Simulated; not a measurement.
# Which axis? Three views of LiCl

LiCl in the hexagonal space group P6₃/mmc, with a = 4.133 Å and c = 5.058 Å. Cell and atoms were relaxed with LDA.

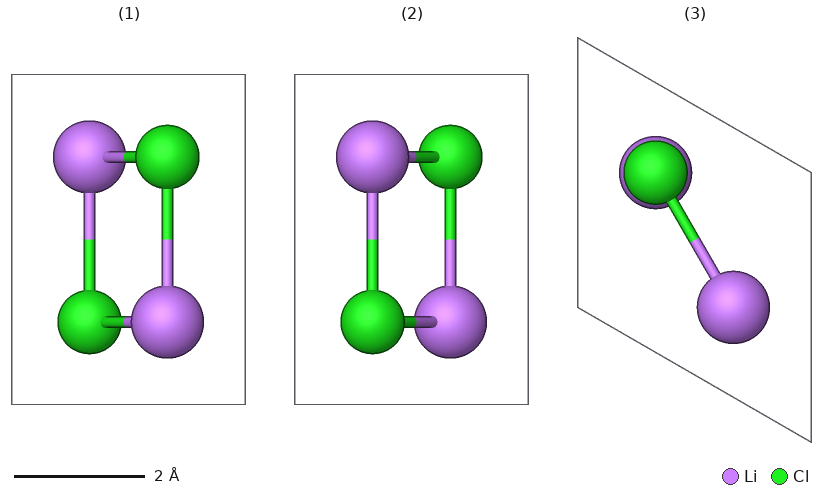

**Which panel looks down c?** Panel (3). Down c the outline of a hexagonal cell is a rhombus with angles of 60° and 120°, 4.13 Å on a side. The other two show rectangles of 3.58 by 5.06 Å, since a and b make an angle of 120° and so one of them is seen foreshortened.

Atoms that lie behind one another merge in such a view: the 4 balls drawn show at 4 places down a, 4 places down b and 2 places down c.

LiCl normally takes another structure (Fm3̄m).

Cost of the run (cell relaxation, LDA, LiCl, 4 atoms, k-mesh 12×12×6, cutoff 420 eV): 37 s of wall time on 4 threads of Arm Neoverse V1, shared host.
